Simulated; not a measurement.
# 1T-VSe₂ monolayer: density of states by spin

1T-VSe₂ monolayer, with a = 3.355 Å in the plane. An LDA calculation by the program (a plane-wave cutoff of 420 eV and 18 × 18 × 1 k-points). Moments: V 0.4 μB, on a single atom of the cell; whether another order lies lower isn't shown here. The curves are smoothed (Gaussian, σ = 0.1 eV).

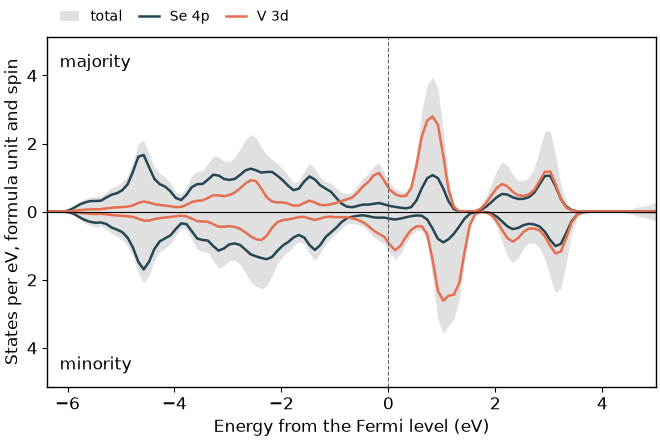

Filled majority states outnumber filled minority ones by 0.43 per formula unit: that is the net spin moment in μB. At the Fermi level the two spins have 0.77 (majority) and 0.96 (minority) states per eV and formula unit. Averaged over filled and empty states, the V 3d states of the two spins are centred at −0.33 and 0.00 eV, an exchange splitting of 0.33 eV. A measurement may find a gap here, which a calculation loses easily through its functional, its magnetic order or a cell that keeps atoms alike.

The real material distorts into a charge-density wave below some temperature, which this small cell can't hold.

Measured cost: 15 s on 4 threads of Arm Neoverse V2, shared host (SCF, bands and DOS, LDA, spin-polarised, VSe2, 3 atoms, k-mesh 18×18×1, cutoff 420 eV).
